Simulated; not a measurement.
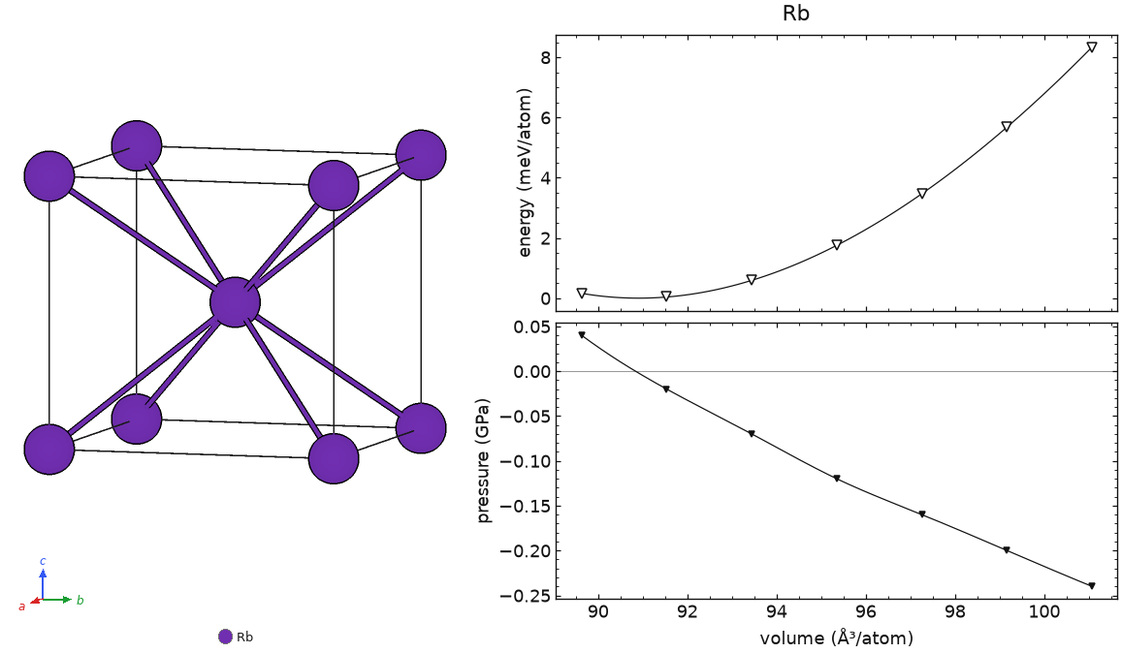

The figure shows the energy and pressure against volume for Rb, space group I4/mmm (No. 139). The conventional cell is drawn beside the plot.

Cell as given: a = 4.992 Å, b = 4.992 Å, c = 4.992 Å, α = 107.42°, β = 107.42°, γ = 113.66°; 1 atom.

Method: all-electron LAPW DFT, no spin polarisation; energies at scaled volumes of the given cell, shape and fractions fixed, counted from the fit's minimum, third-order Birch-Murnaghan fit. Level: PBE.

- k mesh: 7×7×7
- occupations: Fermi–Dirac
- smearing width: 0.05 eV
- potentials: all electron LAPW, scalar relativistic
- program settings: basis error eV/atom 0.0005

> How stiff is the solid, and where is its volume at rest?

A third-order Birch–Murnaghan fit gives V0 = 90.91 Å³/atom, B0 = 2.8 GPa and B′ = 3.9.

> What does the pressure do across the range?

It falls from 0.04 GPa at volume 89.6 Å³/atom to −0.24 GPa at 101.1 Å³/atom, and changes sign near 90.9 Å³/atom.

Note: shape and atomic fractions are frozen while scaling, which makes layered, chain and framework solids too stiff.

The computed values:

| volume (Å³/atom) | energy (meV/atom) | pressure (GPa) |
| --- | --- | --- |
| 89.6 | 0.16 | 0.04 |
| 91.5 | 0.04 | −0.02 |
| 93.4 | 0.59 | −0.07 |
| 95.4 | 1.76 | −0.12 |
| 97.3 | 3.47 | −0.16 |
| 99.2 | 5.68 | −0.20 |
| 101.1 | 8.33 | −0.24 |

The PBE equation of state behind this took 11 s on one thread of Arm Neoverse V2. The host was shared with other jobs. The program was a development build.
